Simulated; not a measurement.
# AlBH₂ (triplet): PBE, r2SCAN, PBE0, B3LYP, wB97M-V, B2PLYP over vertical spin and charge gaps, cc-pVDZ, part 2 of 3

Gaussian basis; cc-pVDZ, all electrons in the functionals, frozen cores in the correlation of double hybrids and RPA. Earlier steps stand in the parts before.

## Step 15: PBE0, charge 1, doublet

Input file in.yaml:

```yaml
crystal:
  periodic: [false, false, false]
  atoms:
    - {symbol: B, position_ang: [0.000000, 0.000000, 1.551119]}
    - {symbol: Al, position_ang: [0.000000, 0.000000, -0.528209]}
    - {symbol: H, position_ang: [0.000000, -1.411327, -1.248716]}
    - {symbol: H, position_ang: [0.000000, 1.411327, -1.248716]}
basis:
  gaussian: {orbitals: cc-pVDZ}
total_charge: 1
magnetization: {spin_polarized: true, initial_magnetization: 1}
hamiltonian: {xc: {name: PBE0}}
output: {forces: true, orbitals: {seedname: orbitals}}
```

The run is started by

```bash
$ dft run in.yaml --threads 1 --pin off --events-out ev --progress --plain --max-ram 2816MiB --backend cpu
```

Standard output:

```text
Functional definition: PBE0
  name "PBE0"
  cite "Adamo & Barone, J. Chem. Phys. 110, 6158 (1999) doi:10.1063/1.478522"
  cite "Perdew, Burke & Ernzerhof, Phys. Rev. Lett. 77, 3865 (1996) doi:10.1103/PhysRevLett.77.3865"
  parent pbe
  parameter a = 0.25
  parameter kappa = 0.804
  parameter beta = 0.06672455060314922
  exchange = (1 - a)*pbe_x(kappa = kappa, mu = beta*pi^2/3) + a*exact_x
  correlation = pbe_c(beta = beta)
399 factors; integrals over basis functions are off by at most 8.9e-4 eV
mean field evaluation 1: about -7287.3040 eV, gradient 8.2e0 eV
mean field evaluation 2: about -7287.4619 eV, gradient 6.9e0 eV
mean field evaluation 4: about -7288.0987 eV, gradient 2.0e-1 eV
mean field evaluation 8: about -7288.1332 eV, gradient 9.9e-3 eV
mean field evaluation 16: about -7288.1332 eV, gradient 1.6e-5 eV
mean field -7288.13316354 eV, -267.8339536861 hartree, gradient 1.6e-5 eV, S^2 0.753258; 1 other end points of the search recorded, 0 dependent functions left out
the calculation of the forces begins
reference -7288.13319379 eV, -267.8339547975 hartree; 10, 9 occupied and 32, 33 virtual orbitals, 399 factors
Total energy: -7288.13319379 eV, -267.8339547975 hartree
Atom 0 at     0.000000     0.000000     1.551119 Å, force    -0.000000     0.000000     2.085274 eV/Å
Atom 1 at     0.000000     0.000000    -0.528209 Å, force     0.000000    -0.000000    -2.838564 eV/Å
Atom 2 at     0.000000    -1.411327    -1.248716 Å, force    -0.000000    -0.125650     0.376645 eV/Å
Atom 3 at     0.000000     1.411327    -1.248716 Å, force    -0.000000     0.125650     0.376645 eV/Å
Dipole moment:    -0.000000    -0.000000     0.650531 e Å
```

Run time: 1.1 s. Hardware: 1 thread of AMD EPYC 7R13, shared host; peak memory 0.26 GiB.

From the report: ⟨S²⟩ of the determinant 0.753 (pure doublet: 0.75).

From charge 0, triplet: +8.339 eV.

Orbitals, density, ELF and potential are computed afterwards from the orbital file.

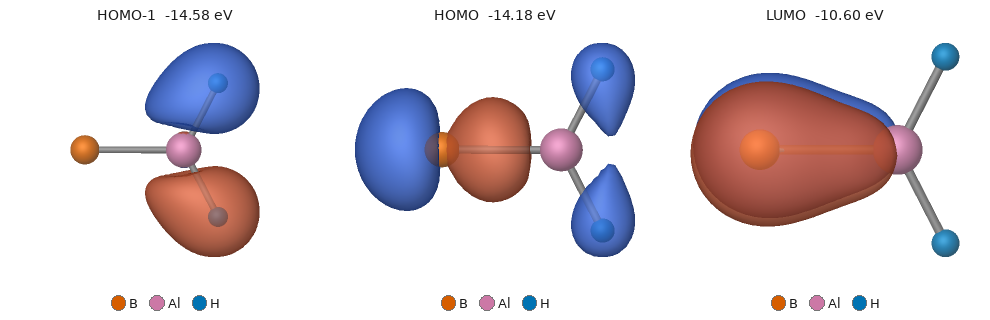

PBE0/cc-pVDZ orbitals (alpha spin) near the gap, drawn at the value that encloses 70 % of each; the two colours are the two signs.

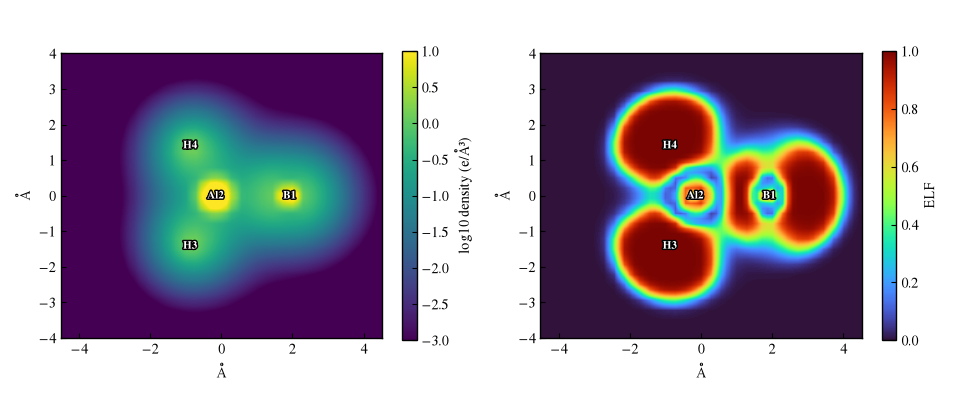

Density (left) and ELF (right) in a plane through or near 4 of the atoms.

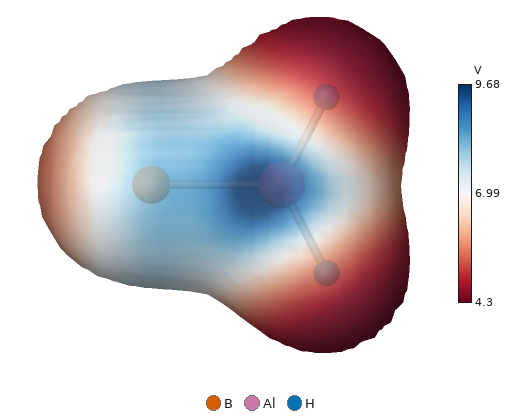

Electrostatic potential on the surface of density 0.002 e/bohr³; red is low, blue high. It runs from 4.30 to 9.68 V.

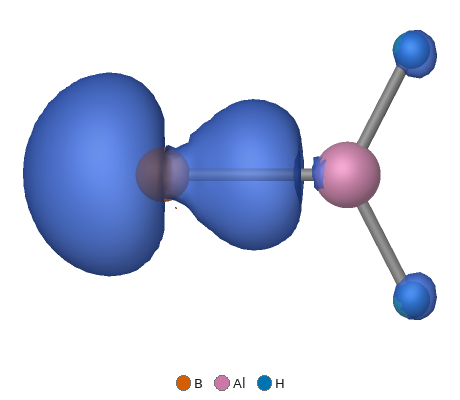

Spin density at ±0.03 e/Å³ (alpha excess blue, beta excess red).

## Step 16: PBE0, charge 1, quartet

in.yaml: that of step 15 with these lines changed.

```diff
@@ -10,3 +10,3 @@
 total_charge: 1
-magnetization: {spin_polarized: true, initial_magnetization: 1}
+magnetization: {spin_polarized: true, initial_magnetization: 3}
 hamiltonian: {xc: {name: PBE0}}
```

Same command.

Standard output:

```text
Functional definition: PBE0
  name "PBE0"
  cite "Adamo & Barone, J. Chem. Phys. 110, 6158 (1999) doi:10.1063/1.478522"
  cite "Perdew, Burke & Ernzerhof, Phys. Rev. Lett. 77, 3865 (1996) doi:10.1103/PhysRevLett.77.3865"
  parent pbe
  parameter a = 0.25
  parameter kappa = 0.804
  parameter beta = 0.06672455060314922
  exchange = (1 - a)*pbe_x(kappa = kappa, mu = beta*pi^2/3) + a*exact_x
  correlation = pbe_c(beta = beta)
399 factors; integrals over basis functions are off by at most 8.9e-4 eV
mean field evaluation 1: about -7284.3941 eV, gradient 9.0e0 eV
mean field evaluation 2: about -7284.6686 eV, gradient 7.4e0 eV
mean field evaluation 4: about -7285.3063 eV, gradient 3.6e-1 eV
mean field evaluation 8: about -7285.3555 eV, gradient 2.3e-2 eV
mean field evaluation 16: about -7285.3555 eV, gradient 6.2e-5 eV
mean field -7285.35546834 eV, -267.7318752703 hartree, gradient 3.1e-6 eV, S^2 3.773467; 2 other end points of the search recorded, 0 dependent functions left out
the calculation of the forces begins
reference -7285.35549963 eV, -267.7318764202 hartree; 11, 8 occupied and 31, 34 virtual orbitals, 399 factors
Total energy: -7285.35549963 eV, -267.7318764202 hartree
Atom 0 at     0.000000     0.000000     1.551119 Å, force    -0.000000    -0.000000     0.063508 eV/Å
Atom 1 at     0.000000     0.000000    -0.528209 Å, force     0.000000    -0.000000     2.525279 eV/Å
Atom 2 at     0.000000    -1.411327    -1.248716 Å, force    -0.000000    -0.980303    -1.294394 eV/Å
Atom 3 at     0.000000     1.411327    -1.248716 Å, force    -0.000000     0.980303    -1.294394 eV/Å
Dipole moment:     0.000000    -0.000000    -0.392390 e Å
```

Run time: 1.2 s. Hardware: 1 thread of AMD EPYC 7R13, shared host; peak memory 0.26 GiB.

From the report: ⟨S²⟩ of the determinant 3.773 (pure quartet: 3.75).

From charge 0, triplet: +11.117 eV.

## Step 17: B3LYP, charge 0, triplet

in.yaml: that of step 16 with these lines changed.

```diff
@@ -9,5 +9,3 @@
   gaussian: {orbitals: cc-pVDZ}
-total_charge: 1
-magnetization: {spin_polarized: true, initial_magnetization: 3}
-hamiltonian: {xc: {name: PBE0}}
-output: {forces: true, orbitals: {seedname: orbitals}}
+magnetization: {spin_polarized: true, initial_magnetization: 2}
+hamiltonian: {xc: {name: B3LYP}}
```

Launched as before.

Standard output (excerpt; [...] marks lines left out):

```text
Functional definition: B3LYP
  name "B3LYP"
  cite "Stephens, Devlin, Chabalowski & Frisch, J. Phys. Chem. 98, 11623 (1994) doi:10.1021/j100096a001"
  cite "Becke, Phys. Rev. A 38, 3098 (1988) doi:10.1103/PhysRevA.38.3098"
  cite "Lee, Yang & Parr, Phys. Rev. B 37, 785 (1988) doi:10.1103/PhysRevB.37.785"
  cite "Vosko, Wilk & Nusair, Can. J. Phys. 58, 1200 (1980) doi:10.1139/p80-159"
[...]
399 factors; integrals over basis functions are off by at most 8.9e-4 eV
[...]
mean field -7301.39029095 eV, -268.3211441322 hartree, gradient 3.0e-5 eV, S^2 2.002336; 1 other end points of the search recorded, 0 dependent functions left out
reference -7301.39050970 eV, -268.3211521714 hartree; 11, 9 occupied and 31, 33 virtual orbitals, 399 factors
Total energy: -7301.39050970 eV, -268.3211521714 hartree
```

It took 1 s on 1 thread of AMD EPYC 7R13, shared host; peak memory 0.26 GiB.

From the report: ⟨S²⟩ of the determinant 2.002 (pure triplet: 2.00).

## Step 18: B3LYP, charge 0, singlet

in.yaml: that of step 17 with these lines changed.

```diff
@@ -9,3 +9,3 @@
   gaussian: {orbitals: cc-pVDZ}
-magnetization: {spin_polarized: true, initial_magnetization: 2}
+magnetization: {spin_polarized: true, initial_magnetization: 0}
 hamiltonian: {xc: {name: B3LYP}}
```

Same command.

Standard output (excerpt; [...] marks lines left out):

```text
Functional definition: B3LYP
  name "B3LYP"
  cite "Stephens, Devlin, Chabalowski & Frisch, J. Phys. Chem. 98, 11623 (1994) doi:10.1021/j100096a001"
  cite "Becke, Phys. Rev. A 38, 3098 (1988) doi:10.1103/PhysRevA.38.3098"
  cite "Lee, Yang & Parr, Phys. Rev. B 37, 785 (1988) doi:10.1103/PhysRevB.37.785"
  cite "Vosko, Wilk & Nusair, Can. J. Phys. 58, 1200 (1980) doi:10.1139/p80-159"
[...]
399 factors; integrals over basis functions are off by at most 8.9e-4 eV
[...]
mean field -7301.24716720 eV, -268.3158844314 hartree, gradient 9.1e-6 eV, S^2 0.902435; 11 other end points of the search recorded, 0 dependent functions left out
reference -7301.24738619 eV, -268.3158924792 hartree; 10, 10 occupied and 32, 32 virtual orbitals, 399 factors
Total energy: -7301.24738619 eV, -268.3158924792 hartree
```

It took 5.5 s on 1 thread of AMD EPYC 7R13, shared host; peak memory 0.26 GiB.

From the report: ⟨S²⟩ of the determinant 0.902 (pure singlet: 0.00). The determinant is far from a pure spin state, so its energy mixes those of several spin states (harmless only where they are near-degenerate, as at dissociation).

From charge 0, triplet: +0.143 eV.

## Step 19: B3LYP, charge 0, quintet

in.yaml: that of step 18 with these lines changed.

```diff
@@ -9,3 +9,3 @@
   gaussian: {orbitals: cc-pVDZ}
-magnetization: {spin_polarized: true, initial_magnetization: 0}
+magnetization: {spin_polarized: true, initial_magnetization: 4}
 hamiltonian: {xc: {name: B3LYP}}
```

The command is unchanged.

Standard output (excerpt; [...] marks lines left out):

```text
Functional definition: B3LYP
  name "B3LYP"
  cite "Stephens, Devlin, Chabalowski & Frisch, J. Phys. Chem. 98, 11623 (1994) doi:10.1021/j100096a001"
  cite "Becke, Phys. Rev. A 38, 3098 (1988) doi:10.1103/PhysRevA.38.3098"
  cite "Lee, Yang & Parr, Phys. Rev. B 37, 785 (1988) doi:10.1103/PhysRevB.37.785"
  cite "Vosko, Wilk & Nusair, Can. J. Phys. 58, 1200 (1980) doi:10.1139/p80-159"
[...]
399 factors; integrals over basis functions are off by at most 8.9e-4 eV
[...]
mean field -7297.31273612 eV, -268.1712967563 hartree, gradient 1.6e-5 eV, S^2 6.003845; 2 other end points of the search recorded, 0 dependent functions left out
reference -7297.31295351 eV, -268.1713047451 hartree; 12, 8 occupied and 30, 34 virtual orbitals, 399 factors
Total energy: -7297.31295351 eV, -268.1713047451 hartree
```

It took 1.9 s on 1 thread of AMD EPYC 7R13, shared host; peak memory 0.26 GiB.

From the report: ⟨S²⟩ of the determinant 6.004 (pure quintet: 6.00).

From charge 0, triplet: +4.078 eV.

## Step 20: B3LYP, charge 1, doublet

in.yaml: that of step 19 with these lines changed.

```diff
@@ -9,3 +9,4 @@
   gaussian: {orbitals: cc-pVDZ}
-magnetization: {spin_polarized: true, initial_magnetization: 4}
+total_charge: 1
+magnetization: {spin_polarized: true, initial_magnetization: 1}
 hamiltonian: {xc: {name: B3LYP}}
```

The command is unchanged.

Standard output (excerpt; [...] marks lines left out):

```text
Functional definition: B3LYP
  name "B3LYP"
  cite "Stephens, Devlin, Chabalowski & Frisch, J. Phys. Chem. 98, 11623 (1994) doi:10.1021/j100096a001"
  cite "Becke, Phys. Rev. A 38, 3098 (1988) doi:10.1103/PhysRevA.38.3098"
  cite "Lee, Yang & Parr, Phys. Rev. B 37, 785 (1988) doi:10.1103/PhysRevB.37.785"
  cite "Vosko, Wilk & Nusair, Can. J. Phys. 58, 1200 (1980) doi:10.1139/p80-159"
[...]
399 factors; integrals over basis functions are off by at most 8.9e-4 eV
[...]
mean field -7293.13511290 eV, -268.0177719346 hartree, gradient 1.6e-5 eV, S^2 0.752667; 1 other end points of the search recorded, 0 dependent functions left out
reference -7293.13534586 eV, -268.0177804958 hartree; 10, 9 occupied and 32, 33 virtual orbitals, 399 factors
Total energy: -7293.13534586 eV, -268.0177804958 hartree
```

Wall time 0.97 s (1 thread of AMD EPYC 7R13, shared host); peak memory 0.26 GiB.

From the report: ⟨S²⟩ of the determinant 0.753 (pure doublet: 0.75).

From charge 0, triplet: +8.255 eV.

## Step 21: B3LYP, charge 1, quartet

in.yaml: that of step 20 with these lines changed.

```diff
@@ -10,3 +10,3 @@
 total_charge: 1
-magnetization: {spin_polarized: true, initial_magnetization: 1}
+magnetization: {spin_polarized: true, initial_magnetization: 3}
 hamiltonian: {xc: {name: B3LYP}}
```

The command is unchanged.

Standard output (excerpt; [...] marks lines left out):

```text
Functional definition: B3LYP
  name "B3LYP"
  cite "Stephens, Devlin, Chabalowski & Frisch, J. Phys. Chem. 98, 11623 (1994) doi:10.1021/j100096a001"
  cite "Becke, Phys. Rev. A 38, 3098 (1988) doi:10.1103/PhysRevA.38.3098"
  cite "Lee, Yang & Parr, Phys. Rev. B 37, 785 (1988) doi:10.1103/PhysRevB.37.785"
  cite "Vosko, Wilk & Nusair, Can. J. Phys. 58, 1200 (1980) doi:10.1139/p80-159"
[...]
399 factors; integrals over basis functions are off by at most 8.9e-4 eV
[...]
mean field -7290.23167709 eV, -267.9110726365 hartree, gradient 2.9e-5 eV, S^2 3.769134; 2 other end points of the search recorded, 0 dependent functions left out
reference -7290.23190036 eV, -267.9110808414 hartree; 11, 8 occupied and 31, 34 virtual orbitals, 399 factors
Total energy: -7290.23190036 eV, -267.9110808414 hartree
```

Wall time 1.2 s (1 thread of AMD EPYC 7R13, shared host); peak memory 0.26 GiB.

From the report: ⟨S²⟩ of the determinant 3.769 (pure quartet: 3.75).

From charge 0, triplet: +11.159 eV.

## Step 22: wB97M-V, charge 0, triplet

in.yaml: that of step 21 with these lines changed.

```diff
@@ -9,4 +9,4 @@
   gaussian: {orbitals: cc-pVDZ}
-total_charge: 1
-magnetization: {spin_polarized: true, initial_magnetization: 3}
-hamiltonian: {xc: {name: B3LYP}}
+magnetization: {spin_polarized: true, initial_magnetization: 2}
+hamiltonian: {xc: {name: wB97M-V}}
+output: {orbitals: {seedname: orbitals}}
```

Same command.

Standard output (excerpt; [...] marks lines left out):

```text
Functional definition: wB97M-V
  name "wB97M-V"
  cite "Mardirossian & Head-Gordon, J. Chem. Phys. 144, 214110 (2016) doi:10.1063/1.4952647"
  cite "Becke, J. Chem. Phys. 107, 8554 (1997) doi:10.1063/1.475007"
  cite "Vydrov & Van Voorhis, J. Chem. Phys. 133, 244103 (2010) doi:10.1063/1.3521275"
  # Of w^i u^j: cxij and so on, Table III.
[...]
  gx(w, u) = 1 - cx + cx01*u + cx10*w
[...]
399 factors; integrals over basis functions are off by at most 8.9e-4 eV
151 factors; integrals over basis functions are off by at most 1.1e-5 eV
[...]
mean field -7299.53878615 eV, -268.2531025858 hartree, gradient 6.5e-6 eV, S^2 2.001084; 2 other end points of the search recorded, 0 dependent functions left out
reference -7299.53882827 eV, -268.2531041339 hartree; 11, 9 occupied and 31, 33 virtual orbitals, 399 factors
Total energy: -7299.53882827 eV, -268.2531041339 hartree
```

Run time: 4.1 s. Hardware: 1 thread of AMD EPYC 7R13, shared host; peak memory 0.26 GiB.

From the report: ⟨S²⟩ of the determinant 2.001 (pure triplet: 2.00).

## Step 23: wB97M-V, charge 0, singlet

in.yaml: that of step 22 with these lines changed.

```diff
@@ -9,3 +9,3 @@
   gaussian: {orbitals: cc-pVDZ}
-magnetization: {spin_polarized: true, initial_magnetization: 2}
+magnetization: {spin_polarized: true, initial_magnetization: 0}
 hamiltonian: {xc: {name: wB97M-V}}
```

The command is unchanged.

Standard output (excerpt; [...] marks lines left out):

```text
Functional definition: wB97M-V
  name "wB97M-V"
  cite "Mardirossian & Head-Gordon, J. Chem. Phys. 144, 214110 (2016) doi:10.1063/1.4952647"
  cite "Becke, J. Chem. Phys. 107, 8554 (1997) doi:10.1063/1.475007"
  cite "Vydrov & Van Voorhis, J. Chem. Phys. 133, 244103 (2010) doi:10.1063/1.3521275"
  # Of w^i u^j: cxij and so on, Table III.
[...]
  gx(w, u) = 1 - cx + cx01*u + cx10*w
[...]
399 factors; integrals over basis functions are off by at most 8.9e-4 eV
151 factors; integrals over basis functions are off by at most 1.1e-5 eV
[...]
mean field -7299.25470591 eV, -268.2426628297 hartree, gradient 1.4e-5 eV, S^2 0.747961; 8 other end points of the search recorded, 0 dependent functions left out
reference -7299.25474885 eV, -268.2426644075 hartree; 10, 10 occupied and 32, 32 virtual orbitals, 399 factors
Total energy: -7299.25474885 eV, -268.2426644075 hartree
```

It took 12 s on 1 thread of AMD EPYC 7R13, shared host; peak memory 0.26 GiB.

From the report: ⟨S²⟩ of the determinant 0.748 (pure singlet: 0.00). The determinant is far from a pure spin state, so its energy mixes those of several spin states (harmless only where they are near-degenerate, as at dissociation).

From charge 0, triplet: +0.284 eV.

## Step 24: wB97M-V, charge 0, quintet

in.yaml: that of step 23 with these lines changed.

```diff
@@ -9,3 +9,3 @@
   gaussian: {orbitals: cc-pVDZ}
-magnetization: {spin_polarized: true, initial_magnetization: 0}
+magnetization: {spin_polarized: true, initial_magnetization: 4}
 hamiltonian: {xc: {name: wB97M-V}}
```

Launched as before.

Standard output (excerpt; [...] marks lines left out):

```text
Functional definition: wB97M-V
  name "wB97M-V"
  cite "Mardirossian & Head-Gordon, J. Chem. Phys. 144, 214110 (2016) doi:10.1063/1.4952647"
  cite "Becke, J. Chem. Phys. 107, 8554 (1997) doi:10.1063/1.475007"
  cite "Vydrov & Van Voorhis, J. Chem. Phys. 133, 244103 (2010) doi:10.1063/1.3521275"
  # Of w^i u^j: cxij and so on, Table III.
[...]
  gx(w, u) = 1 - cx + cx01*u + cx10*w
[...]
399 factors; integrals over basis functions are off by at most 8.9e-4 eV
151 factors; integrals over basis functions are off by at most 1.1e-5 eV
[...]
mean field -7295.38725338 eV, -268.1005365706 hartree, gradient 1.3e-6 eV, S^2 6.002584; 3 other end points of the search recorded, 0 dependent functions left out
reference -7295.38729460 eV, -268.1005380853 hartree; 12, 8 occupied and 30, 34 virtual orbitals, 399 factors
Total energy: -7295.38729460 eV, -268.1005380853 hartree
```

It took 9 s on 1 thread of AMD EPYC 7R13, shared host; peak memory 0.26 GiB.

From the report: ⟨S²⟩ of the determinant 6.003 (pure quintet: 6.00).

From charge 0, triplet: +4.152 eV.

## Step 25: wB97M-V, charge 1, doublet

in.yaml: that of step 24 with these lines changed.

```diff
@@ -9,4 +9,5 @@
   gaussian: {orbitals: cc-pVDZ}
-magnetization: {spin_polarized: true, initial_magnetization: 4}
+total_charge: 1
+magnetization: {spin_polarized: true, initial_magnetization: 1}
 hamiltonian: {xc: {name: wB97M-V}}
-output: {orbitals: {seedname: orbitals}}
+output: {forces: true, orbitals: {seedname: orbitals}}
```

The command is unchanged.

Standard output:

```text
Functional definition: wB97M-V
  name "wB97M-V"
  cite "Mardirossian & Head-Gordon, J. Chem. Phys. 144, 214110 (2016) doi:10.1063/1.4952647"
  cite "Becke, J. Chem. Phys. 107, 8554 (1997) doi:10.1063/1.475007"
  cite "Vydrov & Van Voorhis, J. Chem. Phys. 133, 244103 (2010) doi:10.1063/1.3521275"
  # Of w^i u^j: cxij and so on, Table III.
  parameter omega = 0.3/bohr
  parameter cx = 0.15
  parameter cx01 = 1.007
  parameter cx10 = 0.259
  parameter css00 = 0.443
  parameter css04 = -1.437
  parameter css10 = -4.535
  parameter css20 = -3.390
  parameter css43 = 4.278
  parameter cos00 = 1.000
  parameter cos10 = 1.358
  parameter cos20 = 2.924
  parameter cos21 = -8.812
  parameter cos60 = -1.390
  parameter cos61 = 9.142
  parameter b = 6.0
  parameter c = 0.01
  gx(w, u) = 1 - cx + cx01*u + cx10*w
  gss(w, u) = css00 + css04*u^4 + css10*w + css20*w^2 + css43*w^4*u^3
  gos(w, u) = cos00 + cos10*w + (cos20 + cos21*u)*w^2 + (cos60 + cos61*u)*w^6
  exchange = spin_sum(e_x_unif_sr(omega)*gx(b97_w, b97_u_x)) + cx*exact_x_sr(omega) + exact_x_lr(omega)
  correlation = spin_sum(e_c_pw_mod_same_spin*gss(b97_w, b97_u_same))
      + integral(e_c_pw_mod_opposite_spin*gos(b97_w_opposite, b97_u_opposite)) + vv10(b, c)
399 factors; integrals over basis functions are off by at most 8.9e-4 eV
151 factors; integrals over basis functions are off by at most 1.1e-5 eV
mean field evaluation 1: about -7290.6586 eV, gradient 7.5e0 eV
mean field evaluation 2: about -7291.3049 eV, gradient 2.2e0 eV
mean field evaluation 4: about -7291.3877 eV, gradient 2.4e-1 eV
mean field evaluation 8: about -7291.4091 eV, gradient 2.3e-2 eV
mean field evaluation 16: about -7291.4092 eV, gradient 3.8e-5 eV
mean field -7291.40917374 eV, -267.9543448404 hartree, gradient 3.8e-5 eV, S^2 0.751265; 2 other end points of the search recorded, 0 dependent functions left out
the calculation of the forces begins
reference -7291.40921923 eV, -267.9543465119 hartree; 10, 9 occupied and 32, 33 virtual orbitals, 399 factors
Total energy: -7291.40921923 eV, -267.9543465119 hartree
Atom 0 at     0.000000     0.000000     1.551119 Å, force    -0.000000    -0.000000     2.242311 eV/Å
Atom 1 at     0.000000     0.000000    -0.528209 Å, force    -0.000000    -0.000000    -3.236048 eV/Å
Atom 2 at     0.000000    -1.411327    -1.248716 Å, force    -0.000000     0.036597     0.496869 eV/Å
Atom 3 at     0.000000     1.411327    -1.248716 Å, force     0.000000    -0.036597     0.496869 eV/Å
Dipole moment:    -0.000000    -0.000000     0.681628 e Å
```

Wall time 3.9 s (1 thread of AMD EPYC 7R13, shared host); peak memory 0.26 GiB.

From the report: ⟨S²⟩ of the determinant 0.751 (pure doublet: 0.75).

From charge 0, triplet: +8.130 eV.

(Continued in part 3 of 3.)
